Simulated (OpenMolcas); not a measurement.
## Run report: Ti³⁺, multiconfigurational calculation

System: Ti³⁺, among 6 point charges of −1.3 e at 1.91 Å, octahedron (Oh), whose field is part of the energies.
Method: state-averaged CASSCF, active space 1 electron in the shell 3d, basis ANO-RCC-VTZP, DKH2 scalar Hamiltonian, spin-orbit coupling by RASSI with atomic mean-field integrals (OpenMolcas).

**Results in brief**

- outcome: converged
- energy of the lowest spin-free term: −857.57902 hartree
- energy of the lowest spin-orbit level: −857.57937 hartree
- largest spread among components of a term: 0.0 cm⁻¹
- hardware: 1 thread of Intel Xeon @ 2.50GHz (Skylake/Cascade Lake), 64 GiB of memory available, shared host
- wall time: 2.4 s

**Remarks**

Limits: point charges lack covalency, field too small at true ligand charges.

**Input**
```
&GATEWAY
Coord
1

Ti 0.0 0.0 0.0
Basis=ANO-RCC-VTZP
Group=XYZ
NoMove
AngMom=0.0 0.0 0.0
AMFI
XField
3 Angstrom 0
1.910000 0.000000 0.000000 -1.300000
0.000000 1.910000 0.000000 -1.300000
0.000000 0.000000 1.910000 -1.300000
&SEWARD
&RASSCF
FileOrb=start.orb
Symmetry=1
Spin=2
nActEl=1 0 0
Inactive=3 6
Ras2=5 0
CIRoot=5 5 1
SDav=5
CIMx=300
Iter=120 100
PrWF=0.3
OrbListing=Nothing
MaxOrb=0
>>> COPY $Project.JobIph JOB001
&RASSI
NrOfJobIphs=1 5
1 2 3 4 5
IphNames
JOB001
EJob
SpinOrbit
DIPRint=1.0
SOCoupling=1000.0
Subsets=2
Property=9
'ANGMOM' 1 'ANGMOM' 2 'ANGMOM' 3 'MLTPL  1' 1 'MLTPL  1' 2 'MLTPL  1' 3
'AMFI' 1 'AMFI' 2 'AMFI' 3
SOProperty=3
'ANGMOM' 1 'ANGMOM' 2 'ANGMOM' 3
```

The file start.orb holds starting orbitals from an earlier step. A driver script formed the levels outside the program, from RASSI's spin-orbit matrix and the active-space energies, averaged over the components of each term or state.

Run as:
```bash
OMP_NUM_THREADS=1 MOLCAS_MEM=1689 MOLCAS_PROJECT=a pymolcas a.inp > a.log  # once for each step of the input, in one work folder
```

**Log (extracts)**
```
--- SEWARD ---
Basis set label: TI.ANO-RCC...6S5P3D2F1G.

      Electronic valence basis set:
      ------------------
      Associated Effective Charge  22.000000 au
      Associated Actual Charge     22.000000 au
      Nuclear Model: Point charge

      Shell  nPrim  nBasis  Cartesian Spherical Contaminant
         s      21       6        X
         p      15       5        X
         d      10       3                 X
         f       6       2                 X
         g       4       1                 X
                  Relativistic Douglas-Kroll-Hess integrals:
                    - DKH order of Hamiltonian: 2
                    - DKH order of Properties : 0
                  Atomic mean-field integrals
--- RASSCF ---
Wave function specifications:
      -----------------------------

      Number of closed shell electrons          18
      Number of electrons in active shells       1
      Max number of holes in RAS1 space          0
      Max nr of electrons in RAS3 space          0
      Number of inactive orbitals                9
      Number of active orbitals                  5
      Number of secondary orbitals              45
      Spin quantum number                      0.5
      State symmetry                             1
Orbital specifications:
      -----------------------

      Symmetry species                           1   2
                                                ag  au
      Frozen orbitals                            0   0
      Inactive orbitals                          3   6
      Active orbitals                            5   0
      RAS1 orbitals                              0   0
      RAS2 orbitals                              5   0
      RAS3 orbitals                              0   0
      Secondary orbitals                        22  23
      Deleted orbitals                           0   0
      Number of basis functions                 30  29
      Number of CSFs                             5
      Number of root(s) required                 5
      Iter CI   SX   CI       RASSCF       Energy    max ROT     max BLB   max BLB  Level Ln srch  Step   QN
          iter iter root      energy       change     param      element    value   shift minimum  type update
 Nr of preliminary CI iterations:   1
        1   1   10    0  -857.49067597    0.00E+00   2.03E-01*   5  11 2 -2.34E-01*  0.42   0.00    SX    NO
        2   1   10    0  -857.56540090   -7.47E-02* -3.66E-02    3  11 1 -5.19E-02*  0.52   0.00    SX    NO
        3   1    9    0  -857.56803126   -2.63E-03* -1.11E-02    3  11 1 -5.16E-03*  0.52   0.00    SX    NO
        4   1    8    0  -857.56819629   -1.65E-04*  2.73E-03    3  11 1 -2.48E-03*  0.52   0.00    SX    NO
        5   1    7    0  -857.56821076   -1.45E-05* -1.23E-03    6  12 2  6.38E-04*  0.52   1.45    LS   YES
        6   1    6    0  -857.56821232   -1.56E-06*  1.54E-04    6  15 2  3.10E-04*  0.52   1.01    QN   YES
        7   1    5    0  -857.56821242   -1.04E-07*  4.32E-05    4   7 2 -5.60E-05   0.52   1.18    QN   YES
        8   1    4    0  -857.56821243   -6.11E-09   2.82E-06    5   8 2 -6.04E-06   0.52   1.04    QN   YES
      Convergence after  8 iterations
        9   1    4    0  -857.56821243   -4.09E-11   2.82E-06    5   8 2 -9.75E-07   0.52   1.04    QN   YES
      Natural orbitals and occupation numbers for root  1
      sym 1:   1.000000   0.000000   0.000000  -0.000000   0.000000
      Natural orbitals and occupation numbers for root  2
      sym 1:   0.000000   0.000000   0.000000   1.000000   0.000000
      Natural orbitals and occupation numbers for root  3
      sym 1:   0.000000   1.000000   0.000000   0.000000  -0.000000
::    RASSCF root number  1 Total energy:   -857.57901692
::    RASSCF root number  2 Total energy:   -857.57901692
::    RASSCF root number  3 Total energy:   -857.57901692
::    RASSCF root number  4 Total energy:   -857.55200569
::    RASSCF root number  5 Total energy:   -857.55200569
--- RASSI ---
SPIN-FREE ENERGIES:
  (Shifted by EMIN (a.u.) =       -857.5790169216)

 SF State       Relative EMIN(au)   Rel lowest level(eV)    D:o, cm**(-1)      L_eff

     1             0.0000000000        0.0000000000              0.0000         2.0
     2             0.0000000000        0.0000000000              0.0000         2.0
     3             0.0000000000        0.0000000000              0.0000         2.0
     4             0.0270112306        0.7350130299           5928.2799         2.0
     5             0.0270112306        0.7350130299           5928.2799         2.0
     Dipole printing threshold changed to   1.00000000E+00
Eigenvalues of complex Hamiltonian:
   -----------------------------------
  (Shifted by EMIN (a.u.) =       -857.5790169216)

 SO State       Relative EMIN(au)   Rel lowest level(eV)    D:o, cm**(-1)     J-value

     1            -0.0003536652        0.0000000000              0.0000         1.7
     2            -0.0003536652        0.0000000000              0.0000         1.6
     3            -0.0003536652        0.0000000000              0.0000         1.4
     4            -0.0003536652        0.0000000000              0.0000         1.3
     5             0.0006568292        0.0274969549            221.7779         2.0
     6             0.0006568292        0.0274969549            221.7779         2.0
     7             0.0270364813        0.7453238552           6011.4423         2.1
     8             0.0270364813        0.7453238552           6011.4423         2.1
     9             0.0270364813        0.7453238552           6011.4423         1.2
    10             0.0270364813        0.7453238552           6011.4423         1.2
Weights of the five most important spin-orbit-free states for each spin-orbit state.

 SO State  Total energy (au)           Spin-free states, spin, and weights
 -------------------------------------------------------------------------------------------------------
    1        -0.000354       3 0.5  0.6661    2 0.5  0.1666    1 0.5  0.1664    5 0.5  0.0007    4 0.5  0.0002
    2        -0.000354       2 0.5  0.5240    1 0.5  0.2535    3 0.5  0.2216    5 0.5  0.0006    4 0.5  0.0003
    3        -0.000354       3 0.5  0.4445    1 0.5  0.4122    2 0.5  0.1423    4 0.5  0.0006    5 0.5  0.0003
    4        -0.000354       1 0.5  0.4999    2 0.5  0.4992    4 0.5  0.0007    5 0.5  0.0002    3 0.5  0.0000
    5         0.000657       1 0.5  0.3333    3 0.5  0.3333    2 0.5  0.3333    5 0.5  0.0000    4 0.5  0.0000
    6         0.000657       2 0.5  0.3333    1 0.5  0.3333    3 0.5  0.3333    4 0.5  0.0000    5 0.5  0.0000
    7         0.027036       5 0.5  0.9991    3 0.5  0.0005    2 0.5  0.0005    1 0.5  0.0000    4 0.5  0.0000
    8         0.027036       5 0.5  0.9991    3 0.5  0.0005    2 0.5  0.0005    1 0.5  0.0000    4 0.5  0.0000
    9         0.027036       4 0.5  0.9991    1 0.5  0.0006    2 0.5  0.0002    3 0.5  0.0002    5 0.5  0.0000
   10         0.027036       4 0.5  0.9991    1 0.5  0.0006    2 0.5  0.0002    3 0.5  0.0002    5 0.5  0.0000
 -------------------------------------------------------------------------------------------------------
```

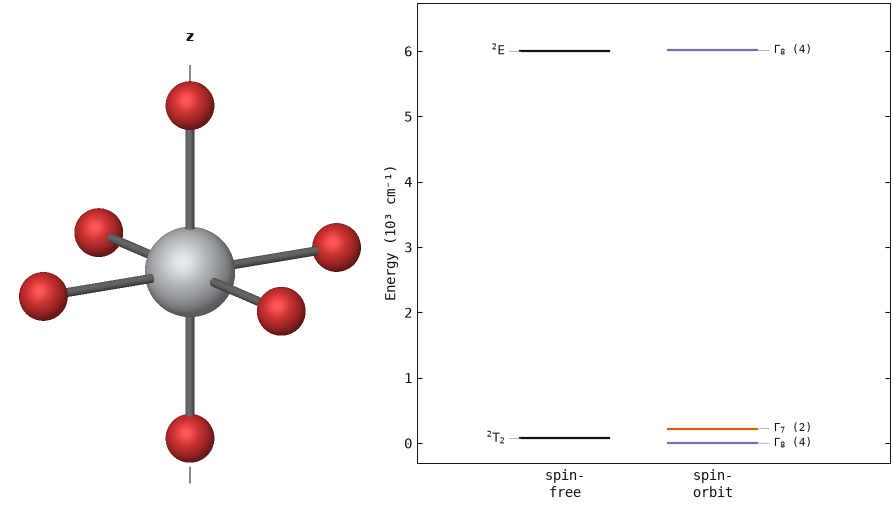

Ti³⁺ (3d) among 6 point charges of −1.3 e at 1.91 Å, arranged as: octahedron (Oh), with its levels. Labels give the representation in O, Td, D4 or D3 as the site allows (double group for half-integer spin) where it could be assigned and, in brackets, the degeneracy; spin-free states, where drawn, share the zero of the spin-orbit levels. The ground level is Γ₈, 4-fold degenerate, 100 % from states of spin multiplicity 2. The next level lies at 222 cm⁻¹ (Γ₇). The lowest spin-free state is ²T₂, from the free-ion D term; of the same spin there follows at 5,930 cm⁻¹ (²E) above it. A ligand-field fit to the spin-free states gives |10Dq| = 5,930 cm⁻¹.
